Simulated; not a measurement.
# Charge state −1 of Sb_C in SiC (F-43m)

Aim: the structure, spin and electronic states of Sb_C in SiC (F-43m) with charge −1. The model is a cell of 54 host atoms with 1 C taken out and 1 Sb put in.

Calculated with an electronic-structure code; plane-wave PAW DFT, r2SCAN; relaxation and single points of a defect supercell at fixed charge in a uniform background.

## (1) The structure

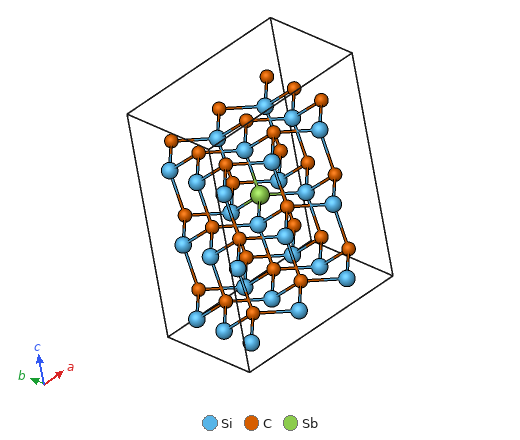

Start, viewed slightly off an axis; silicon blue, carbon orange, antimony green.

The cell holds 54 atoms: 27 Si, 26 C and 1 Sb. Its edges and angles: a = 9.242 Å, b = 9.242 Å, c = 9.242 Å, α = 60.0°, β = 60.0°, γ = 60.0°. It derives from SiC (space group F-43m). Nearest the centre at fractional (0.417, 0.417, 0.417): Sb28 at 0.00 Å, Si29 at 1.89 Å, Si33 at 1.89 Å, Si45 at 1.89 Å, Si27 at 1.89 Å, C46 at 3.08 Å, C34 at 3.08 Å, C16 at 3.08 Å. The cell carries charge −1.

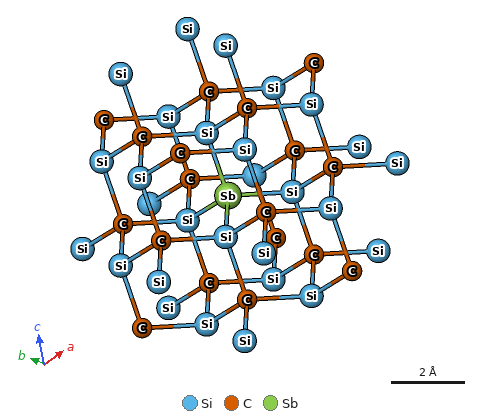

The atoms within 5 Å of the centre.

Coordinates:

```xyz
54
Lattice="0.0000 6.5349 6.5349 6.5349 0.0000 6.5349 6.5349 6.5349 0.0000" Properties=species:S:1:pos:R:3 pbc="T T T"
Si    0.0000    0.0000    0.0000
C     1.0891    1.0891    1.0891
Si    2.1783    2.1783    0.0000
C     3.2674    3.2674    1.0891
Si    4.3566    4.3566    0.0000
C     5.4457    5.4457    1.0891
Si    2.1783    0.0000    2.1783
C     3.2674    1.0891    3.2674
Si    4.3566    2.1783    2.1783
C     5.4457    3.2674    3.2674
Si    6.5349    4.3566    2.1783
C     7.6240    5.4457    3.2674
Si    4.3566    0.0000    4.3566
C     5.4457    1.0891    5.4457
Si    6.5349    2.1783    4.3566
C     7.6240    3.2674    5.4457
Si    8.7132    4.3566    4.3566
C     9.8023    5.4457    5.4457
Si    0.0000    2.1783    2.1783
C     1.0891    3.2674    3.2674
Si    2.1783    4.3566    2.1783
C     3.2674    5.4457    3.2674
Si    4.3566    6.5349    2.1783
C     5.4457    7.6240    3.2674
Si    2.1783    2.1783    4.3566
C     3.2674    3.2674    5.4457
Si    4.3566    4.3566    4.3566
Sb    5.4457    5.4457    5.4457
Si    6.5349    6.5349    4.3566
C     7.6240    7.6240    5.4457
Si    4.3566    2.1783    6.5349
C     5.4457    3.2674    7.6240
Si    6.5349    4.3566    6.5349
C     7.6240    5.4457    7.6240
Si    8.7132    6.5349    6.5349
C     9.8023    7.6240    7.6240
Si    0.0000    4.3566    4.3566
C     1.0891    5.4457    5.4457
Si    2.1783    6.5349    4.3566
C     3.2674    7.6240    5.4457
Si    4.3566    8.7132    4.3566
C     5.4457    9.8023    5.4457
Si    2.1783    4.3566    6.5349
C     3.2674    5.4457    7.6240
Si    4.3566    6.5349    6.5349
C     5.4457    7.6240    7.6240
Si    6.5349    8.7132    6.5349
C     7.6240    9.8023    7.6240
Si    4.3566    4.3566    8.7132
C     5.4457    5.4457    9.8023
Si    6.5349    6.5349    8.7132
C     7.6240    7.6240    9.8023
Si    8.7132    8.7132    8.7132
C     9.8023    9.8023    9.8023
```

The host's dielectric constants go in as inputs: 7.06 for the electrons alone, 10.43 with the ions, computed on the host (DFPT, PBEsol, on the r2SCAN cell), and a cell off the functional's own equilibrium shifts the ionic part.

The cell's shortest repeat is 9.2 Å.

## (2) Relaxing the atoms, r2SCAN

Each atom starts 0.05 Å or so off its site in a random direction: a symmetric start keeps its symmetry, and would miss off-centre moves and Jahn–Teller distortions. Forces are taken on a 2×2×2 shifted mesh. The cell holds 1 electron more than the neutral one, with a uniform background that keeps it neutral on the whole.

File qm1.relax/input.yaml:

```yaml
crystal:
  lattice:
    - [0.0, 2.17829624, 2.17829624]
    - [2.17829624, 0.0, 2.17829624]
    - [2.17829624, 2.17829624, 0.0]
  atoms:
    - { symbol: Si, position: [0.0, 0.0, 0.0] }
    - { symbol: C, position: [0.25, 0.25, 0.25] }
  supercell: [3, 3, 3]
  defects: [{ substitution: { at: 27, symbol: Sb } }]
total_charge: -1
basis:
  ecutwfc: 500
  xc_grid: 2
hamiltonian:
  xc: r2scan
  pseudopotentials: { kind: paw, paw: { folder: soft_1 } }
kpoints:
  mp_grid: { grid: [2, 2, 2], shift: [0.5, 0.5, 0.5] }
scf:
  occupations: { method: fixed }
  max_iter: 80
output:
  forces: true
  charged_corrections: { epsilon: 7.06, static_epsilon: 10.43 }
relax:
  f_tol: 0.02
  max_steps: 80
  random_displacement: { amplitude: 0.05, seed: 2903 }
checkpoint:
  write: "../qm1.relax.run"
  compress: false
  write_wavefunctions: true
  write_every: 100000
```

Started as:

```console
> dft run input.yaml --threads 4 --pin off --max-ram 7536MiB --backend cpu --events-out ev --progress --plain --runs-dir out
```

Numbers of over 12 decimals in the logs are rounded to 6 here.

Output:

```text
[... repeated set-up lines and file paths are left out, and long positions are rounded to six places ...]
Engine: dft, x86_64-unknown-linux-gnu
Pseudopotentials: kind: paw
Pseudopotential: Si, paw, valence charge 4, recommended cutoff 500 eV (meta_gga), soft_1/Si.paw
Pseudopotential: C, paw, valence charge 4, recommended cutoff 500 eV (meta_gga), soft_1/C.paw
Pseudopotential: Sb, paw, valence charge 15, recommended cutoff 500 eV (meta_gga), soft_1/Sb.paw
Functional definition: r2SCAN
  parameter k0 = 0.174
  parameter k1 = 0.065
  parameter a1 = 4.9479
  exchange = r2scan_x(k0 = k0, k1 = k1, a1 = a1)
  correlation = r2scan_c
Crystal: 54 atoms, lattice volume = 558.142 Å³
Basis set: ecut = 500 eV, 14163 PW (Γ), exchange–correlation on 144×144×144 points (8 copies of the dense FFT grid, shifted against one another)
Bands: 168, of which v1, the nominal top of the filled ones, is band 114 counted from 1 (113 counted from 0)
Symmetry: 1 space group operations
k-points: 4 of 8 (time reversal used)
Non-local potential: Si, projectors of the file, l = 0: 2, l = 1: 2, l = 2: 1
Non-local potential: C, projectors of the file, l = 0: 2, l = 1: 2, l = 2: 1
Non-local potential: Sb, projectors of the file, l = 0: 2, l = 1: 2, l = 2: 2, l = 3: 1
PAW form: soft (Blöchl's): semilocal exchange-correlation on the pseudo side does not see the compensation charge
PAW frozen core: Si, regenerated for the run's functional (the file was generated under x = pbe(κ = 0.804, μ = 0.219515), c = pbe(β = 0.066725))
PAW frozen core: C, regenerated for the run's functional (the file was generated under x = pbe(κ = 0.804, μ = 0.219515), c = pbe(β = 0.066725))
PAW frozen core: Sb, regenerated for the run's functional (the file was generated under x = pbe(κ = 0.804, μ = 0.219515), c = pbe(β = 0.066725))
PAW one-centre angular grid: Si, 302 points (default); XC on 160 Gauss nodes
PAW one-centre angular grid: C, 302 points (default); XC on 219 of its mesh's 2255 points in the sphere
PAW one-centre angular grid: Sb, 590 points (default); XC on 160 Gauss nodes
Initial density: superposition of atomic densities (chi_scale 0.1, normalization cell, long waves kept (reshape's long-wave potential 0.14 eV rms))
Initial wavefunctions: pseudopotential atomic-orbital guess
Functional: x = r2scan, c = r2scan; τ floored in thin density (d = 2e-4 eV/Å³)
SCF iter   1: F=—  HF=-30302.056080 eV  |F-HF|=—  |Δ(HF+E_count)|=         —  Δρ=1.28e-1  dr2=1.11e2  dr2_τ=1.33e1  ethr=3.10e-3  ⟨swp⟩=5.0  Hψ=2346  notcnv=0  defer=202
preconditioner: auto → Resta (q_TF=auto, 2.350 Å⁻¹)  ε∞=3.9  [insulator: Δε(μ)=0.062 eV  Ē_g=13.562 eV  n_scr=112 (ndim 8)  ℏωp=23.2 eV  f_vac=0.000  ε∞_Penn≈3.9]
SCF iter   2: F=—  HF=-30275.852686 eV  |F-HF|=—  |Δ(HF+E_count)|=    2.62e1  Δρ=4.86e-2  dr2=1.22e1  dr2_τ=1.24e0  ethr=3.10e-3  ⟨swp⟩=3.2  Hψ=1449  notcnv=0  defer=197
SCF iter   3: F=—  HF=-30276.401011 eV  |F-HF|=—  |Δ(HF+E_count)|=   5.48e-1  Δρ=1.81e-2  dr2=1.20e0  dr2_τ=4.21e-2  ethr=3.10e-3  ⟨swp⟩=2.0  Hψ=1017  notcnv=0  defer=206
SCF iter   4: F=—  HF=-30276.638092 eV  |F-HF|=—  |Δ(HF+E_count)|=   2.37e-1  Δρ=1.69e-3  dr2=1.24e-2  dr2_τ=1.35e-3  ethr=5.28e-4  ⟨swp⟩=3.0  Hψ=923  notcnv=0  defer=208
SCF iter   5: F=—  HF=-30276.640987 eV  |F-HF|=—  |Δ(HF+E_count)|=   2.90e-3  Δρ=4.68e-4  dr2=1.13e-3  dr2_τ=7.66e-5  ethr=5.43e-6  ⟨swp⟩=3.0  Hψ=951  notcnv=0  defer=208
SCF iter   6: F=—  HF=-30276.641101 eV  |F-HF|=—  |Δ(HF+E_count)|=   1.14e-4  Δρ=1.10e-4  dr2=8.36e-5  dr2_τ=7.21e-6  ethr=4.95e-7  ⟨swp⟩=2.0  Hψ=1136  notcnv=0  defer=208
SCF iter   7: F=-30276.641105 eV  HF=-30276.641105 eV  |F-HF|=1.87e-7  |Δ(HF+E_count)|=   3.32e-6  Δρ=2.71e-5  dr2=3.67e-6  dr2_τ=2.56e-7  ethr=4.39e-9  ⟨swp⟩=5.0  Hψ=2492  notcnv=0
SCF 1 converged in 7 iterations: F = -30276.641105 eV  dr2 = 3.67e-6
  greatest PAW one-centre occupation: 0.996 electrons in one spin orbital (limit 2), on the Sb atom at site 27 (counted from 0), in its partial waves of l = 2
relax step   1: F+E_penalty+E_count = -30276.64110485 eV  Δ(F+E_penalty+E_count) = +0.000e0 eV  max|allowed force component| = 1.449e1 eV/Å  Δτ_max = 0.0000 Å  (7 SCF iters, dr2 threshold 1.00e-5 eV, accepted)
[... the SCF cycles and remarks between the steps are left out from here to the last step ...]
relax step   2: F+E_penalty+E_count = -30288.60057528 eV  Δ(F+E_penalty+E_count) = -1.196e1 eV  max|allowed force component| = 5.678e0 eV/Å  Δτ_max = 0.1992 Å  (5 SCF iters, dr2 threshold 1.00e-4 eV, accepted)
relax step   3: F+E_penalty+E_count = -30292.70862639 eV  Δ(F+E_penalty+E_count) = -4.108e0 eV  max|allowed force component| = 7.794e-1 eV/Å  Δτ_max = 0.2000 Å  (6 SCF iters, dr2 threshold 1.00e-4 eV, accepted)
relax step   4: F+E_penalty+E_count = -30292.64414973 eV  Δ(F+E_penalty+E_count) = +6.448e-2 eV  max|allowed force component| = 1.513e0 eV/Å  Δτ_max = 0.1660 Å  (6 SCF iters, dr2 threshold 3.80e-5 eV, rejected (line search))
relax step   5: F+E_penalty+E_count = -30292.84144005 eV  Δ(F+E_penalty+E_count) = -1.328e-1 eV  max|allowed force component| = 1.402e-1 eV/Å  Δτ_max = 0.0652 Å  (7 SCF iters, accepted)
relax step   6: F+E_penalty+E_count = -30292.84365398 eV  Δ(F+E_penalty+E_count) = -2.214e-3 eV  max|allowed force component| = 5.577e-2 eV/Å  Δτ_max = 0.0143 Å  (5 SCF iters, dr2 threshold 1.23e-6 eV, accepted)
SCF iter   1: F=—  HF=-30292.844731 eV  |F-HF|=—  |Δ(HF+E_count)|=         —  Δρ=3.66e-4  dr2=1.15e-3  dr2_τ=9.99e-4  ethr=2.68e-6  ⟨swp⟩=5.0  Hψ=1341  notcnv=0  defer=208
SCF iter   2: F=—  HF=-30292.844785 eV  |F-HF|=—  |Δ(HF+E_count)|=   5.34e-5  Δρ=1.89e-4  dr2=2.09e-4  dr2_τ=1.33e-6  ethr=5.06e-7  ⟨swp⟩=2.0  Hψ=1036  notcnv=0  defer=208
SCF iter   3: F=—  HF=-30292.844734 eV  |F-HF|=—  |Δ(HF+E_count)|=   5.05e-5  Δρ=3.94e-5  dr2=6.59e-6  dr2_τ=3.55e-7  ethr=9.17e-8  ⟨swp⟩=2.0  Hψ=819  notcnv=0  defer=203
SCF iter   4: F=—  HF=-30292.844506 eV  |F-HF|=—  |Δ(HF+E_count)|=   2.28e-4  Δρ=1.09e-5  dr2=5.22e-7  dr2_τ=2.15e-8  ethr=2.89e-9  ⟨swp⟩=2.0  Hψ=909  notcnv=0  defer=193
SCF iter   5: F=-30292.844506 eV  HF=-30292.844506 eV  |F-HF|=1.63e-8  |Δ(HF+E_count)|=   2.01e-7  Δρ=2.34e-6  dr2=4.38e-8  dr2_τ=3.79e-9  ethr=4.39e-11  ⟨swp⟩=5.0  Hψ=2368  notcnv=0
SCF 7 converged in 5 iterations: F = -30292.844506 eV  dr2 = 4.38e-8
relax step   7: F+E_penalty+E_count = -30292.84450600 eV  Δ(F+E_penalty+E_count) = -8.520e-4 eV  max|allowed force component| = 9.306e-3 eV/Å  Δτ_max = 0.0058 Å  (5 SCF iters, accepted)
NSCF: frozen V_eff on 4 k-points
the band table was solved once a step of the walk had ended and its energy, with any forces and stress, was formed, with the checks that follow a solve (3818 applications of the Hamiltonian). They found nothing against the state; [...]
iter 1 solved again at ethr=1.92e-11 eV; its pass at ethr=3.10e-3 eV (dr2=4.38e-8 eV) is discarded
SCF iter   1: F=—  HF=-30292.844506 eV  |F-HF|=—  |Δ(HF+E_count)|=         —  Δρ=2.34e-6  dr2=4.38e-8  dr2_τ=3.79e-9  ethr=1.92e-11  ⟨swp⟩=1.0  Hψ=1880  notcnv=0
SCF iter   2: F=-30292.844506 eV  HF=-30292.844506 eV  |F-HF|=3.67e-9  |Δ(HF+E_count)|=  1.82e-10  Δρ=1.21e-6  dr2=7.34e-9  dr2_τ=3.08e-10  ethr=1.92e-11  ⟨swp⟩=4.0  Hψ=1679  notcnv=0
SCF 8 converged in 2 iterations: F = -30292.844506 eV  dr2 = 7.34e-9
NSCF: frozen V_eff on 4 k-points
the band table was solved once a step of the walk had ended and its energy, with any forces and stress, was formed, with the checks that follow a solve (2537 applications of the Hamiltonian). They found nothing against the state; [...]
SCF converged after 2 iterations
Free energy (F): -30292.844506 eV
Harris-Foulkes:  -30292.844506 eV  (|F-HF|=3.67e-9)
Internal energy: -30292.844506 eV  (E = F + TS)
E sigma→0 (E₀):  -30292.844506 eV
Fermi energy:    12.117726 eV
--- Per-component energies (eV) ---
  E_band       = 628.266359
  E_kinetic    = 3747.304256
  E_local      = -4209.820623  (includes V_loc(G=0)·N_el)
  E_nonlocal   = 1570.838510
  E_hartree    = 1620.452144
  E_xc         = -2807.533681
  E_vxc        = -3247.780847  (∫ρ·V_xc dr)
  E_paw        = -21210.659625  (= ΣΔE_a)
  E_vpaw       = -625.598131  (= ΣTr[D̂ρ^β])
  E_aug_tail   = 0.000420  (compensation charges beyond the density's cutoff)
  E_vtau       = 152.418328  (kinetic-family band-sum trace: ∫τ·v_τ [+ j·A + Jᵃ·Aᵃ] dr)
  E_ewald      = -9001.224149
  E_core_change = -2.201758  (= ΣΔE_core)
  E_smearing   = -0.000000  (= −TS)
  E_closure    = -0.000000  (closes the sum)
  E_deformation_potential = -18.671459  (in the stress; not in F)
  Σ components = -30292.844506   (vs F -30292.844506, Δ=0.00e0)
--- Forces (eV/Å), atoms counted from 1 ---
  atom   1  Si    -0.00249282    -0.00411616    -0.00368728
  atom   2  C     -0.00052457     0.00112766    -0.00048787
  [... 9 atoms left out ...]
  atom  12  C     -0.00835917    -0.00436061     0.00883834
  [... 3 atoms left out ...]
  atom  16  C     -0.00724483     0.00609251    -0.00527627
  [... 10 atoms left out ...]
  atom  27  Si     0.00269057     0.00191585     0.00165050
  atom  28  Sb    -0.00544435    -0.00660214    -0.00889977
  atom  29  Si    -0.00242549    -0.00526607    -0.00140549
  atom  30  C      0.00763141     0.00749010     0.00126410
  [... 2 atoms left out ...]
  atom  33  Si    -0.00301661    -0.00486876     0.00388857
  atom  34  C      0.00685647     0.00369185     0.00786590
  [... 10 atoms left out ...]
  atom  45  Si    -0.00552846     0.00114663    -0.00146984
  atom  46  C      0.00298547     0.00614931     0.00810839
  [... 8 atoms left out ...]
  max |Σ_I F_I| component: 3.20e-3 eV/Å
--- Charged-cell corrections in eV (Makov–Payne, q = -1.000 e, ε = 10.430) ---
  F (periodic)     = -30292.844506  (uncorrected; the corrections below are reported, never added to it)
  E_corr1          = +0.242156  (monopole, q²α_M/2εL)
  F Makov-Payne    = -30292.602350  (F + E_corr1; no measured alignment; for a localised charge, not one spread in a band: unchecked)
  no potential alignment in this run, which stands beside a crystal: run the host's input off dft write-host-input, and read the two finished runs by dft place-levels (neither reads a slab, a wire or a sheet, whose cell leaves a vacuum)
--- Band table (eV) ---
  k-point 0: bands = ["-18.0463", "-18.0462", "-18.0364", "-17.9573", [... 160 left out ...] "18.5961", "18.6155", "18.8533", "18.8535"]
  k-point 1: bands = ["-18.0463", "-18.0462", "-18.0364", "-17.9573", [... 160 left out ...] "18.5667", "18.6358", "18.6631", "18.7348"]
  [... further k-points left out ...]
--- Relaxed structure (7 steps of the walk, 6 accepted, 0 SCFs on fresh bases) ---
  F+E_penalty+E_count = -30292.84450600 eV   max|allowed force component| = 9.306e-3 eV/Å
  atoms:
    - { symbol: Si, position: [4.399125681252725e-5, -0.000722, -0.000240] }
    - { symbol: C, position: [0.083363, 0.082611, 0.083085] }
    [... 9 atoms left out ...]
    - { symbol: C, position: [0.076029, 0.416922, 0.755691] }
    [... 3 atoms left out ...]
    - { symbol: C, position: [0.076056, 0.755182, 0.417413] }
    [... 10 atoms left out ...]
    - { symbol: Si, position: [0.313713, 0.312958, 0.313416] }
    - { symbol: Sb, position: [0.415410, 0.414626, 0.415142] }
    - { symbol: Si, position: [0.316097, 0.315345, 0.718934] }
    - { symbol: C, position: [0.417658, 0.416906, 0.755692] }
    [... 2 atoms left out ...]
    - { symbol: Si, position: [0.316112, 0.718389, 0.315849] }
    - { symbol: C, position: [0.417646, 0.755244, 0.417358] }
    [... 10 atoms left out ...]
    - { symbol: Si, position: [0.719171, 0.315364, 0.315822] }
    - { symbol: C, position: [0.756003, 0.416889, 0.417358] }
    [... 8 atoms left out ...]
```

Elapsed: 3.2 min, on 4 threads of Intel Xeon Platinum 8259CL at 2.50GHz (Skylake/Cascade Lake), shared host; peak memory 2.9 GiB.

Relaxation path:

```tsv
step	energy less that of the first step (eV)	largest force component (eV/Å)
1	0.0000	14.4858
2	-11.9595	5.6778
3	-16.0675	0.7794
4	-16.0030	1.5134
5	-16.2003	0.1402
6	-16.2025	0.0558
7	-16.2034	0.0093
```

Relaxation step 4 was tried and not accepted.

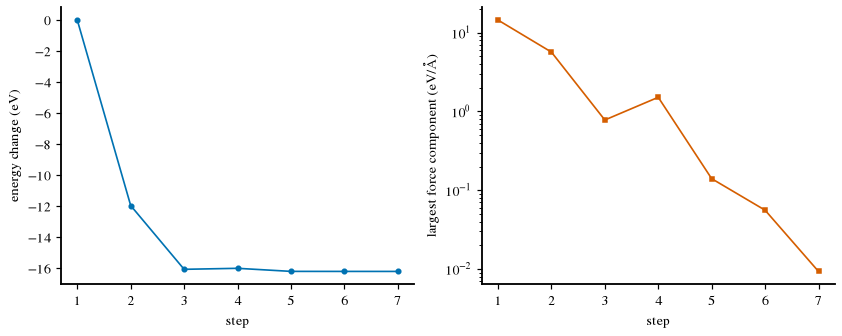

Energy and largest force along the relaxation.

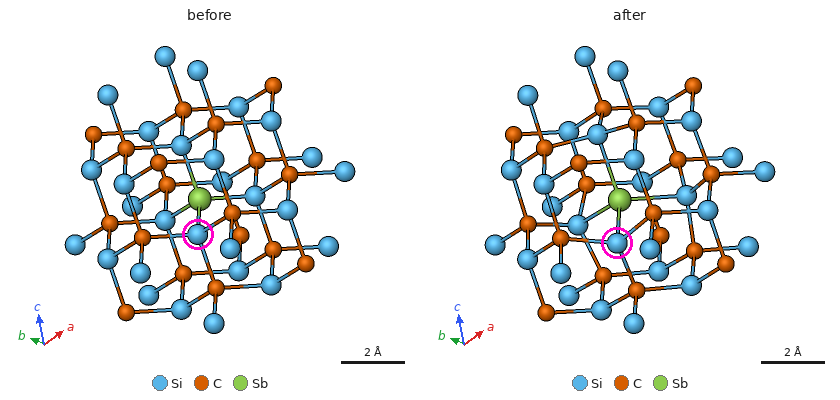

Before and after: the atoms that start within 5 Å of the centre. Si27, which moves most, is ringed if it is among them.

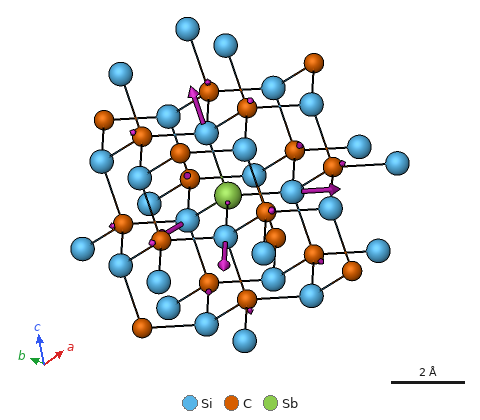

Displacements in the relaxation from the typed sites near the centre, exaggerated, the mean shift taken out; the longest in the cell stands for 0.45 Å.

The atoms that moved most (Å, from the sites as typed, ahead of the random displacement, the mean shift of all atoms taken out):

```tsv
atom	dx	dy	dz	length
Si27	-0.257	-0.257	-0.257	0.446
Si29	0.230	0.230	-0.226	0.396
Si45	-0.226	0.230	0.230	0.396
Si33	0.230	-0.226	0.230	0.396
C26	-0.047	-0.047	0.023	0.070
C10	0.023	-0.047	-0.047	0.070
C22	-0.046	0.023	-0.046	0.070
C46	0.012	0.045	0.045	0.065
```

The largest force component ends at 0.0093 eV/Å, within the tolerance of 0.02 eV/Å. The energy fell by 16.20 eV, counted from the randomly displaced start.

Neighbours of Sb28 at the end:

```tsv
atom	distance (Å)
Si45	2.292
Si33	2.292
Si29	2.293
Si27	2.302
C22	3.122
C10	3.122
C26	3.122
C24	3.142
C40	3.142
C16	3.142
C12	3.142
C44	3.142
C32	3.142
C30	3.168
C46	3.169
C34	3.169
```

[end of part 1 of 2]

[Logs are printed without paths, hosts, clocks, repeated set-up lines and the standing remarks that a program may print on its own settings, such as how far it seeks lower states.]

[Hosts, paths, dates, database ids (printed as entryN), source tags and the programs' standing remarks are cut or masked in the printed files.]

[A defect's name tells the site on which it was built; relaxed atoms can leave that site.]

[For some hosts the program warned that the k-mesh of the response run may be too coarse for force constants and the static dielectric constant; such warnings are not shown here.]
